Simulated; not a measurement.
# A convergence test on Sr2GaSbO6 (I4/m): wavefunction cutoff

Aim: see how gap, energy and time of Sr2GaSbO6 (I4/m) follow the wavefunction cutoff.

Method: DFT, LDA, plane waves, PAW; PAW set soft_1.

### 1. The structure

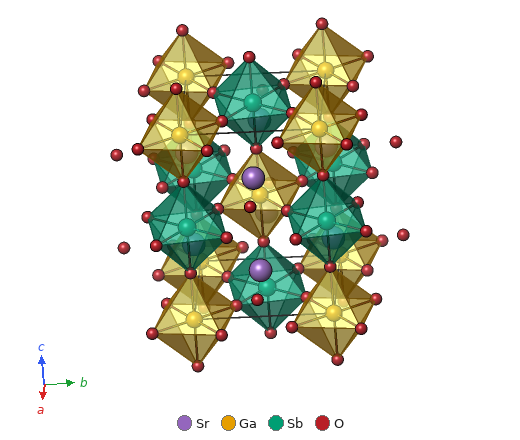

The cell as given, slightly off an axis (strontium purple, gallium orange, antimony teal, oxygen red). This picture shows the conventional cell, with its axes. Some periodic images of atoms are drawn too.

Structure file:

```cif
data_structure
_symmetry_space_group_name_H-M 'P 1'
_symmetry_Int_Tables_number 1
_cell_length_a 5.6636
_cell_length_b 5.6636
_cell_length_c 5.6636
_cell_angle_alpha 120.805
_cell_angle_beta 120.805
_cell_angle_gamma 88.612
_cell_volume 126.86
loop_
_atom_site_label
_atom_site_type_symbol
_atom_site_fract_x
_atom_site_fract_y
_atom_site_fract_z
_atom_site_occupancy
Sr1 Sr 0.75000 0.25000 0.50000 1
Sr2 Sr 0.25000 0.75000 0.50000 1
Ga3 Ga 0.00000 0.00000 0.00000 1
Sb4 Sb 0.50000 0.50000 0.00000 1
O5 O 0.79195 0.70861 0.50056 1
O6 O 0.29139 0.79195 0.08334 1
O7 O 0.70861 0.20805 0.91666 1
O8 O 0.20805 0.29139 0.49944 1
O9 O 0.74791 0.74791 0.00000 1
O10 O 0.25209 0.25209 0.00000 1
```

The cell and positions are those that the Materials Project relaxed with its own functionals (PBE, PBE+U or r2SCAN), kept fixed. Spin-orbit coupling is left out unless a step names it.

### 2. Wavefunction cutoff: 190 eV

File input.yaml:

```yaml
crystal:
  lattice:
    - [-2.797294, 2.797294, 4.052986]
    - [2.797294, -2.797294, 4.052986]
    - [2.797294, 2.797294, -4.052986]
  atoms:
    - { symbol: Sr, position: [0.75, 0.25, 0.5] }
    - { symbol: Sr, position: [0.25, 0.75, 0.5] }
    - { symbol: Ga, position: [0.0, 0.0, 0.0] }
    - { symbol: Sb, position: [0.5, 0.5, 0.0] }
    - { symbol: O, position: [0.791948, 0.708613, 0.500561] }
    - { symbol: O, position: [0.291387, 0.791948, 0.083335] }
    - { symbol: O, position: [0.708613, 0.208052, 0.916665] }
    - { symbol: O, position: [0.208052, 0.291387, 0.499439] }
    - { symbol: O, position: [0.747908, 0.747908, 0.0] }
    - { symbol: O, position: [0.252092, 0.252092, 0.0] }
kpoints:
  mp_grid: { grid: [6, 6, 6] }
  band_path:
    path:
      - [0.0, 0.0, 0.0]
      - [0.0, 0.0, 0.5]
      - [0.25, 0.25, 0.25]
      - [0.0, 0.5, 0.0]
      - [0.5, 0.5, -0.5]
      - [0.36908746, 0.63091254, -0.36908746]
      - [-0.36908746, 0.36908746, 0.36908746]
      - [-0.23817492, 0.23817492, 0.5]
      - [0.0, 0.0, 0.1666666667]
    npoints: 1
hamiltonian:
  xc: lda
  pseudopotentials: { kind: paw, paw: { folder: soft_1 }, xc_functional: pbe }
scf:
  occupations: { method: fermi_dirac, width: 0.02 }
  n_extra_bands: 7
  max_iter: 80
output:
  eigenvalues: true
basis:
  ecutwfc: 190.0
```

Run with:

```sh
> dft run input.yaml --threads 24 --pin off --max-ram 82944MiB --backend cuda --events-out ev --progress --plain --runs-dir out --devices 1 --max-vram 78GiB
```

Numbers of over 12 decimals in the logs are rounded to 6 here.

Output:

```text
Warning: basis.ecutwfc = 190 eV is below the records' recommended 420 eV, and the density's cutoff is lower with it unless basis.ecutrho_ratio is high enough to keep the records' density cutoff: compare with a run at a higher cutoff
scf.n_extra_bands = 7 over 42 filled bands (N_el = 84.0): the run solves 49 bands
GPUs: using 1 of 1 available (devices: 1).
Engine: dft, aarch64-unknown-linux-gnu
Pseudopotentials: kind: paw
Pseudopotential: Sr, paw, valence charge 10, recommended cutoff 420 eV (normal), soft_1/Sr.paw
Pseudopotential: Ga, paw, valence charge 13, recommended cutoff 420 eV (normal), soft_1/Ga.paw
Pseudopotential: Sb, paw, valence charge 15, recommended cutoff 420 eV (normal), soft_1/Sb.paw
Pseudopotential: O, paw, valence charge 6, recommended cutoff 420 eV (normal), soft_1/O.paw
Functional definition: SPW92
  exchange = slater_x
  correlation = pw_c
concurrent solve slots: 18 of 24 are kept, ahead of what memory takes: no pass of the eigensolver takes more rounds on 18
device memory: the entry about to start is reckoned to put 8.7 GiB on a device that reports 169.9 GiB free (of which the cap on the GPU budget leaves the run 78.0 GiB)
GPU FFT provider: cuFFT
GPU libraries: cuBLAS 13.8.1, cuFFT 12.4.0, cuSOLVER 12.3.2
GPU matrix products: emulated (plane waves: as basis.precision tells), large ones in fixed point in workspaces of 1.00 GiB
Crystal: 10 atoms, lattice volume = 126.856 Å³
Basis set: ecut = 190 eV, 733 PW (Γ)
Bands: 49, of which v1, the nominal top of the filled ones, is band 42 counted from 1 (41 counted from 0)
Symmetry: 8 space group operations
Space group: I4/m (ITA 87), of the structure as read, at distance tolerance 5.0e-5 Å
k-points: 36 of 216
Non-local potential: Sr, projectors of the file, l = 0: 3, l = 1: 2, l = 2: 2
Non-local potential: Ga, projectors of the file, l = 0: 2, l = 1: 2, l = 2: 3, l = 3: 1
Non-local potential: Sb, projectors of the file, l = 0: 2, l = 1: 2, l = 2: 2, l = 3: 1
Non-local potential: O, projectors of the file, l = 0: 2, l = 1: 2, l = 2: 1
PAW form: soft (Blöchl's): semilocal exchange-correlation on the pseudo side does not see the compensation charge
PAW frozen core: Sr, regenerated for the run's functional, and the local potential with it (the file was generated under x = pbe(κ = 0.804, μ = 0.219515), c = pbe(β = 0.066725))
PAW frozen core: Ga, regenerated for the run's functional, and the local potential with it (the file was generated under x = pbe(κ = 0.804, μ = 0.219515), c = pbe(β = 0.066725))
PAW frozen core: Sb, regenerated for the run's functional, and the local potential with it (the file was generated under x = pbe(κ = 0.804, μ = 0.219515), c = pbe(β = 0.066725))
PAW frozen core: O, regenerated for the run's functional, and the local potential with it (the file was generated under x = pbe(κ = 0.804, μ = 0.219515), c = pbe(β = 0.066725))
PAW one-centre angular grid: Sr, 110 points (default); XC on 64 Gauss nodes
PAW one-centre angular grid: Ga, 590 points (default); XC on 64 Gauss nodes
PAW one-centre angular grid: Sb, 590 points (default); XC on 64 Gauss nodes
PAW one-centre angular grid: O, 110 points (default); XC on 64 Gauss nodes
Initial density: superposition of atomic densities (chi_scale 0.1, normalization cell, long waves kept (reshape's long-wave potential 0.00 eV rms))
Initial wavefunctions: pseudopotential atomic-orbital guess
GPU buffer pool allocated for 19683 grid points (all kernels)
GPU transforms: local potential and band sums: pruned to the plane-wave sphere, on 25×25×25
Functional: x = slater, c = lda
SCF iter   1: F=—  HF=-20221.817835 eV  |F-HF|=—  |Δ(HF+E_count)|=         —  Δρ=1.83e-1  dr2=2.34e1  ethr=3.10e-3  ⟨swp⟩=8.8  Hψ=8262  notcnv=0
preconditioner: auto → Resta (q_TF=auto, 2.547 Å⁻¹)  ε∞=4.1  [insulator: Δε(μ)=0.603 eV  Ē_g=16.884 eV  σ=0.020 eV  W_gap=1.00  n_scr=26 (ndim 8)  ℏωp=29.5 eV  f_vac=0.000  D(μ)=0.00/eV (n_scr^D=0)  ε∞_Penn≈4.1]
SCF iter   2: F=—  HF=-20211.949584 eV  |F-HF|=—  |Δ(HF+E_count)|=    9.87e0  Δρ=6.42e-2  dr2=2.81e0  ethr=3.10e-3  ⟨swp⟩=4.2  Hψ=3980  notcnv=0  defer=75
SCF iter   3: F=—  HF=-20210.823223 eV  |F-HF|=—  |Δ(HF+E_count)|=    1.13e0  Δρ=2.76e-2  dr2=5.12e-1  ethr=3.10e-3  ⟨swp⟩=3.2  Hψ=2729  notcnv=0  defer=77
SCF iter   4: F=—  HF=-20210.612857 eV  |F-HF|=—  |Δ(HF+E_count)|=   2.10e-1  Δρ=3.70e-3  dr2=1.66e-2  ethr=6.10e-4  ⟨swp⟩=3.9  Hψ=3075  notcnv=0  defer=74
SCF iter   5: F=—  HF=-20210.609712 eV  |F-HF|=—  |Δ(HF+E_count)|=   3.15e-3  Δρ=1.46e-3  dr2=2.24e-3  ethr=1.97e-5  ⟨swp⟩=3.4  Hψ=3132  notcnv=0  defer=74
SCF iter   6: F=—  HF=-20210.609668 eV  |F-HF|=—  |Δ(HF+E_count)|=   4.40e-5  Δρ=9.33e-4  dr2=1.08e-3  ethr=2.67e-6  ⟨swp⟩=2.1  Hψ=2893  notcnv=0  defer=74
SCF iter   7: F=—  HF=-20210.609419 eV  |F-HF|=—  |Δ(HF+E_count)|=   2.49e-4  Δρ=1.72e-4  dr2=3.16e-5  ethr=1.28e-6  ⟨swp⟩=2.0  Hψ=2444  notcnv=0  defer=74
SCF iter   8: F=—  HF=-20210.609563 eV  |F-HF|=—  |Δ(HF+E_count)|=   1.44e-4  Δρ=3.40e-5  dr2=1.18e-6  ethr=3.76e-8  ⟨swp⟩=2.0  Hψ=2798  notcnv=0  defer=74
SCF iter   9: F=-20210.609563 eV  HF=-20210.609563 eV  |F-HF|=1.84e-8  |Δ(HF+E_count)|=   4.54e-7  Δρ=5.19e-6  dr2=4.21e-8  ethr=1.19e-10  ⟨swp⟩=12.1  Hψ=7123  notcnv=0
SCF 1 converged in 9 iterations: F = -20210.609563 eV  dr2 = 4.21e-8
[...]
device memory: the entry about to start is reckoned to put 3.0 GiB on a device that reports 169.7 GiB free (of which the cap on the GPU budget leaves the run 78.0 GiB)
NSCF: frozen V_eff on 9 k-points
SCF converged after 9 iterations
Free energy (F): -20210.609563 eV
Harris-Foulkes:  -20210.609563 eV  (|F-HF|=1.84e-8)
Internal energy: -20210.609563 eV  (E = F + TS)
E sigma→0 (E₀):  -20210.609563 eV
Fermi energy:    9.713183 eV
--- Per-component energies (eV) ---
  E_band       = -313.918226
  E_kinetic    = 1870.037812
  E_local      = -5756.897993  (includes V_loc(G=0)·N_el)
  E_nonlocal   = 1025.871972
  E_hartree    = 2393.088989
  E_xc         = -964.276738
  E_vxc        = -1046.671784  (∫ρ·V_xc dr)
  E_paw        = -12411.218412  (= ΣΔE_a)
  E_vpaw       = -1192.378526  (= ΣTr[D̂ρ^β])
  E_aug_tail   = -0.059928  (compensation charges beyond the density's cutoff)
  E_ewald      = -6370.612356
  E_core_change = 3.457091  (= ΣΔE_core)
  E_smearing   = -0.000000  (= −TS)
  E_closure    = -0.000000  (closes the sum)
  Σ components = -20210.609563   (vs F -20210.609563, Δ=0.00e0)
--- Band table (eV; the first three rows and the last of 36) ---
  k-point 0: bands = [... 38 lower, 8.8343, 8.8738, 9.3649, 9.3649, 9.9949, 14.4945, 14.5679, 14.6686, ... 3 higher]
  k-point 1: bands = [... 38 lower, 8.4900, 8.5759, 8.7150, 9.1838, 10.5519, 14.8806, 14.9556, 14.9940, ... 3 higher]
  k-point 2: bands = [... 38 lower, 8.2181, 8.3300, 8.4625, 9.0628, 12.2976, 15.7366, 15.9095, 15.9340, ... 3 higher]
  k-point 35: bands = [... 38 lower, 8.0728, 8.0728, 8.8611, 9.4299, 13.5789, 16.0576, 16.1103, 16.1320, ... 3 higher]
```

Wall time 1.7 s (1 × NVIDIA GB200 (shared by 2 runs) with 24 threads of Arm Neoverse V2, shared host); peak memory 1 GiB; 10 s of CPU time.

In the SCF lines HF is the Harris–Foulkes energy and dr2 the Hartree energy of the density residual, in eV; the loop may stop once dr2 is under the threshold and the program's other checks hold. Hψ counts applications of the Hamiltonian.

Numbers from this step:

```
gap                  : 0.5650 eV
valence top at       : M
conduction bottom at : Γ
least direct gap     : 0.6300 eV
```

The gap is indirect, with the least direct gap 0.07 eV higher.

### 3. Wavefunction cutoff: 290 eV

input.yaml: that of step 2 with these lines changed.

```diff
@@ -34,3 +34,3 @@
 scf:
-  occupations: { method: fermi_dirac, width: 0.02 }
+  occupations: { method: fixed }
   n_extra_bands: 7
@@ -40,2 +40,2 @@
 basis:
-  ecutwfc: 190.0
+  ecutwfc: 290.0
```

Output:

```text
[...]
GPUs: using 1 of 1 available (devices: 1).
[...]
GPU FFT provider: cuFFT
GPU libraries: cuBLAS 13.8.1, cuFFT 12.4.0, cuSOLVER 12.3.2
[...]
Crystal: 10 atoms, lattice volume = 126.856 Å³
Basis set: ecut = 290 eV, 1435 PW (Γ)
Bands: 49, of which v1, the nominal top of the filled ones, is band 42 counted from 1 (41 counted from 0)
[... 1 set-up line as in the run before ...]
[...]
--- Band table (eV; the first three rows and the last of 36) ---
  k-point 0: bands = [... 38 lower, 8.3093, 8.3093, 8.9587, 8.9587, 10.1149, 14.3493, 14.5728, 14.7006, ... 3 higher]
  k-point 1: bands = [... 38 lower, 8.2529, 8.4038, 8.6409, 8.9608, 10.8040, 14.7620, 14.9878, 15.0019, ... 3 higher]
  k-point 2: bands = [... 38 lower, 8.0274, 8.0610, 8.2307, 8.9606, 12.2808, 15.5953, 15.7433, 15.8677, ... 3 higher]
  k-point 35: bands = [... 38 lower, 7.8861, 8.1123, 8.1123, 8.9227, 13.4031, 15.7794, 15.8564, 16.0426, ... 3 higher]
[key lines of the parts left out:]
SCF converged after 10 iterations
Free energy (F): -20267.962424 eV
Fermi energy:    8.960793 eV
```

Run time: 1.9 s. Hardware: 1 × NVIDIA GB200 (shared by 2 runs) with 24 threads; peak memory 1 GiB; 18 s of CPU time.

Numbers from this step:

```yaml
gap: 1.154 eV
valence_top_at: k = (0.000, 0.000, 0.167)
conduction_bottom_at: Γ
least_direct_gap: 1.156 eV
```

The gap is 1.154 eV, +0.589 eV from the run before at this level.

### 4. Wavefunction cutoff: 420 eV (the default)

input.yaml, the sections that differ from step 3:

```yaml
kpoints:
  mp_grid: { grid: [6, 6, 6] }
  band_path:
    path:
      - [[0.0, 0.0, 0.0], [0.0, 0.0, 0.5], [0.25, 0.25, 0.25], [0.0, 0.5, 0.0], [0.0, 0.0, 0.0], [0.5, 0.5, -0.5], [0.36908746, 0.63091254, -0.36908746]]
      - [[-0.36908746, 0.36908746, 0.36908746], [0.0, 0.0, 0.0]]
      - [[0.0, 0.0, 0.5], [-0.23817492, 0.23817492, 0.5]]
      - [[0.5, 0.5, -0.23817492], [0.5, 0.5, -0.5]]
    npoints: 10
scf:
  occupations: { method: fermi_dirac, width: 0.02 }
  n_extra_bands: 7
# crystal, hamiltonian, output: as in step 3
# basis: removed
```

Output:

```text
[...]
GPUs: using 1 of 1 available (devices: 1).
[...]
GPU FFT provider: cuFFT
GPU libraries: cuBLAS 13.8.1, cuFFT 12.4.0, cuSOLVER 12.3.2
[...]
Crystal: 10 atoms, lattice volume = 126.856 Å³
Basis set: ecut = 420 eV, 2469 PW (Γ)
Bands: 49, of which v1, the nominal top of the filled ones, is band 42 counted from 1 (41 counted from 0)
[... 1 set-up line as in the run before ...]
[...]
--- Band table (eV; the first three rows and the last of 36) ---
  k-point 0: bands = [... 38 lower, 8.3307, 8.3307, 8.9368, 8.9368, 10.1453, 14.3518, 14.5937, 14.7209, ... 3 higher]
  k-point 1: bands = [... 38 lower, 8.2489, 8.3978, 8.6240, 8.9395, 10.8339, 14.7627, 15.0058, 15.0202, ... 3 higher]
  k-point 2: bands = [... 38 lower, 8.0288, 8.0496, 8.2221, 8.9309, 12.3129, 15.5993, 15.7652, 15.8771, ... 3 higher]
  k-point 35: bands = [... 38 lower, 7.8916, 8.1095, 8.1095, 8.9026, 13.4380, 15.7789, 15.8671, 16.0599, ... 3 higher]
[key lines of the parts left out:]
SCF converged after 10 iterations
Free energy (F): -20271.195226 eV
Fermi energy:    9.565021 eV
```

Run time: 3 s. Hardware: 1 × NVIDIA GB200 (shared by 2 runs) with 24 threads; peak memory 0.97 GiB; 8.2 s of CPU time.

Numbers from this step:

```
gap                  : 1.206 eV
valence top at       : k = (0.000, 0.000, 0.167)
conduction bottom at : Γ
least direct gap     : 1.209 eV
```

The gap is 1.206 eV, +0.052 eV from the run before at this level.

### 5. Wavefunction cutoff: 630 eV

input.yaml, the sections that differ from step 4:

```yaml
kpoints:
  mp_grid: { grid: [6, 6, 6] }
  band_path:
    path:
      - [0.0, 0.0, 0.0]
      - [0.0, 0.0, 0.5]
      - [0.25, 0.25, 0.25]
      - [0.0, 0.5, 0.0]
      - [0.5, 0.5, -0.5]
      - [0.36908746, 0.63091254, -0.36908746]
      - [-0.36908746, 0.36908746, 0.36908746]
      - [-0.23817492, 0.23817492, 0.5]
      - [0.0, 0.0, 0.1666666667]
    npoints: 1
scf:
  occupations: { method: fixed }
  n_extra_bands: 7
  max_iter: 80
basis:
  ecutwfc: 630.0
# crystal, hamiltonian, output: as in step 4
```

Output:

```text
[...]
GPUs: using 1 of 1 available (devices: 1).
[...]
GPU FFT provider: cuFFT
GPU libraries: cuBLAS 13.8.1, cuFFT 12.4.0, cuSOLVER 12.3.2
[...]
Crystal: 10 atoms, lattice volume = 126.856 Å³
Basis set: ecut = 630 eV, 4581 PW (Γ)
Bands: 49, of which v1, the nominal top of the filled ones, is band 42 counted from 1 (41 counted from 0)
[... 1 set-up line as in the run before ...]
[...]
--- Band table (eV; the first three rows and the last of 36) ---
  k-point 0: bands = [... 38 lower, 8.3307, 8.3307, 8.9364, 8.9364, 10.1461, 14.3516, 14.5934, 14.7205, ... 3 higher]
  k-point 1: bands = [... 38 lower, 8.2490, 8.3978, 8.6239, 8.9394, 10.8349, 14.7625, 15.0055, 15.0200, ... 3 higher]
  k-point 2: bands = [... 38 lower, 8.0287, 8.0496, 8.2220, 8.9306, 12.3139, 15.5991, 15.7658, 15.8767, ... 3 higher]
  k-point 35: bands = [... 38 lower, 7.8924, 8.1095, 8.1095, 8.9026, 13.4391, 15.7788, 15.8672, 16.0609, ... 3 higher]
[key lines of the parts left out:]
SCF converged after 10 iterations
Free energy (F): -20271.229846 eV
Fermi energy:    8.939383 eV
```

The job ended after 2.1 s (1 × NVIDIA GB200 (shared by 2 runs) with 24 threads; peak memory 1 GiB).

Numbers from this step:

| Quantity | Value |
| --- | --- |
| gap | 1.207 eV |
| valence top at | k = (0.000, 0.000, 0.167) |
| conduction bottom at | Γ |
| least direct gap | 1.210 eV |

The gap is 1.207 eV, +0.001 eV from the run before at this level.

### 6. The series

Differences are against the last row; a negative gap means that bands overlap, and a run with a band path holds that path's time. Times are wall times on 1 × NVIDIA GB200 (shared by 2 runs) with 24 threads of Arm Neoverse V2, shared host, good to a factor of about two.

| wavefunction cutoff | gap (eV) | direct gap (eV) | gap error (eV) | energy error (meV/atom) | irreducible k | time |
| --- | --- | --- | --- | --- | --- | --- |
| 190 eV | 0.565 | 0.630 | −0.642 | +6062.0 | 36 | 1.7 s |
| 290 eV | 1.154 | 1.156 | −0.053 | +326.7 | 36 | 1.9 s |
| 420 eV | 1.206 | 1.209 | −0.001 | +3.5 | 36 | 3 s |
| 630 eV | 1.207 | 1.210 | +0.000 | +0.0 | 36 | 2.1 s |

### 7. Results

* 190 eV: 0.565 eV
* 290 eV: 1.154 eV
* 420 eV: 1.206 eV
* 630 eV: 1.207 eV

**Reading.** The gap holds to 0.02 eV from 420 eV on. At 190 eV the gap is off by −0.642 eV and the energy by +6062 meV/atom.

[Paths, hosts, dates, memory and timing lines, banners, echoed tables and standing remarks are left out of the program output.]

[Logs are printed without paths, hosts, clocks, repeated set-up lines and the standing remarks that a program may print on its own settings, such as how far it seeks lower states.]

[Runs of the session that timed out or met a known fault of the program may be left out.]

[Cells called generated may have been cut or substituted from an entry of the Crystallography Open Database or the Materials Project.]

[Hosts, paths, dates, database ids (printed as entryN), source tags and the programs' standing remarks are cut or masked in the printed files.]
